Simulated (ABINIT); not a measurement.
Diamond (Fd-3m, 2 atoms a cell), treated twice.

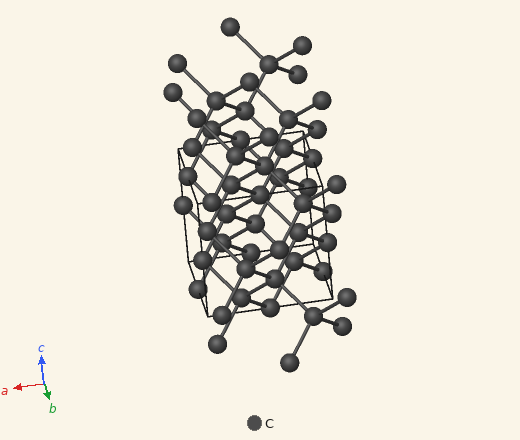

The structure (carbon dark grey). 1×2×2 conventional cells are drawn. Some periodic images of atoms are drawn too.

The structure is cubic, space group Fd-3m (No. 227). Conventional cell: a = 3.567 Å, b = 3.567 Å, c = 3.567 Å, α = 90.00°, β = 90.00°, γ = 90.00°. Nearest to C lie 4 C at 1.54 Å.

```
C
1.0
     0.00000    1.78337    1.78337
     1.78337    0.00000    1.78337
     1.78337    1.78337    0.00000
C
2
Direct
  0.00000 0.00000 0.00000
  0.25000 0.25000 0.25000
```

The cell and positions come from the Crystallography Open Database and are kept as given unless a step says otherwise.

The first (ABINIT, G0W0 on LDA, norm-conserving files, 8×8×8 mesh, 66 bands, screening to 244.9 eV, Godby-Needs plasmon pole) moved the gap on the mesh from 4.14 eV to 5.62 eV.

Question: What gap does the second give (ABINIT, G0W0 on LDA, norm-conserving files, 8×8×8 mesh, 66 bands, screening to 244.9 eV, contour deformation)?

5.64 eV, that is +0.03 eV from the first. These two treatments agree here; that need not hold for other pole counts or grids.

Measured cost of this study's runs, whether or not they are used above (ABINIT, LDA, C, 2 atoms, cutoff 37 Ha), all on 8 MPI ranks of Arm Neoverse N1, shared host:

| run | k-mesh | bands | screening cutoff | frequencies | wall time |
| --- | --- | --- | --- | --- | --- |
| SCF | 10×10×10 | – | – | – | 3.5 s |
| states at fixed density | 8×8×8 | 74 | – | – | 8.1 s |
| screening | 8×8×8 | 66 | 9 Ha | plasmon pole | 77 s |
| G0W0 self-energy | 8×8×8 | 66 | 9 Ha | plasmon pole | 9.4 min |
| screening | 8×8×8 | 66 | 9 Ha | – | 1.8 min |
| G0W0 self-energy | 8×8×8 | 66 | 9 Ha | contour deformation | 6.7 min |

Each time is that of one step. Some steps read the files of earlier runs, which need not all be listed here.

[Paths, hosts, dates, memory and timing lines, banners, echoed tables and standing remarks are left out of the program output.]

[Logs are printed without paths, hosts, clocks, repeated set-up lines and the standing remarks that a program may print on its own settings, such as how far it seeks lower states.]

[Runs of the session that timed out or met a known fault of the program may be left out.]

[Hosts, paths, dates, database ids (printed as entryN), source tags and the programs' standing remarks are cut or masked in the printed files.]

[G0W0 gaps are taken among the corrected bands and points alone; a level outside them can change the order at an edge.]

[Where the unnamed code stands beside ABINIT at settings called matched, ABINIT's density can come from a denser mesh and the files from another edition; pairs whose starting gaps differed by over 0.03 eV were left out, so agreement reads better than it is.]
